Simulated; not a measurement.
# What the image correction does: Zn_K in KI

Zn on a K site (Zn_K) in KI (Fm3̄m), in a supercell of 54 atoms, by PBEsol. The same total energies are turned into formation energies twice: with the image charges screened by the host's static dielectric constant, and with no screening of the image charge.

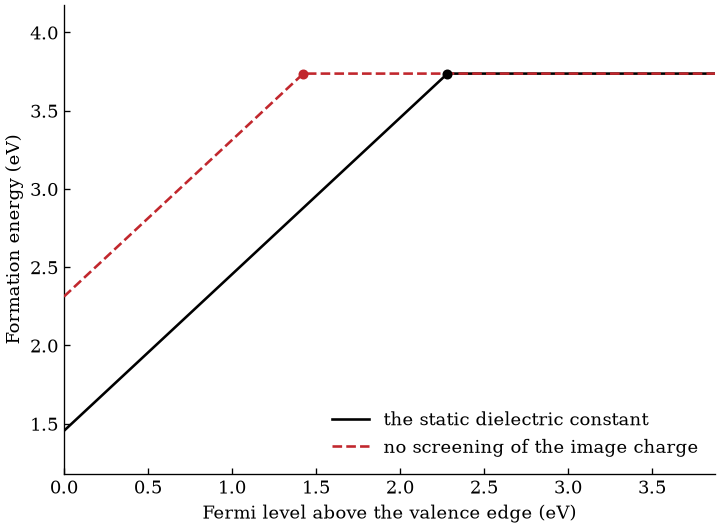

```
charge state  static dielectric constant (eV)  no screening of the image charge (eV)  difference (eV)
          +1                             1.45                                   2.31             0.86
           0                             3.74                                   3.74             0.00
```

The image correction then takes the full Coulomb energy of point charges in vacuum; the state +1 shifts up by 0.86 eV, while the neutral one stays. ε(+1/0) moves from 2.28 to 1.42 eV above the valence edge. Energies are for the Fermi level at the valence edge, with pure elements as references.

Unless a measurement is named, the values are calculated.

Wall times in the study that this comes from, which may hold more runs than are used here, all on 4 threads of Arm Neoverse V2, shared host:

| run | level | formula | atoms | charge | k-mesh | cutoff | runs | wall time |
| --- | --- | --- | --- | --- | --- | --- | --- | --- |
| relaxation of atoms | PBEsol, spin-polarised | K26ZnI27 | 54 | 0 | 1×1×1 | 420 eV | 1 | 6.9 min |
| relaxation of atoms | PBEsol | K26ZnI27 | 54 | +1 | 1×1×1 | 420 eV | 1 | 4.1 min |
| SCF | PBEsol | KI | 54 | 0 | 1×1×1 | 420 eV | 1 | 40 s |
| SCF and bands | PBEsol | KI | 2 | 0 | 7×7×7 | 420 eV | 2 | 1 to 1.1 s each |
| SCF and fields at the nuclei, from a saved state | PBEsol, spin-polarised | K26ZnI27 | 54 | 0 | 2×2×2 | 420 eV | 1 | 12 min |
| SCF, from a saved state | PBEsol | K26ZnI27 | 54 | +1 | 2×2×2 | 420 eV | 1 | 5.7 min |
| SCF, from a saved state | PBEsol, spin-polarised | K26ZnI27 | 54 | 0 | 2×2×2 | 420 eV | 1 | 12 min |
| SCF | PBEsol | KI | 54 | 0 | 2×2×2 | 420 eV | 1 | 92 s |
| place-levels (post-processing) | PBEsol | K26ZnI27 | 54 | 0 | – | – | 1 | 0.22 s |
| place-levels (post-processing) (altered settings) | PBEsol | K26ZnI27 | 54 | 0 | – | – | 1 | 0.22 s |

Each time is that of one step. Some steps read the files of earlier runs, which need not all be listed here.
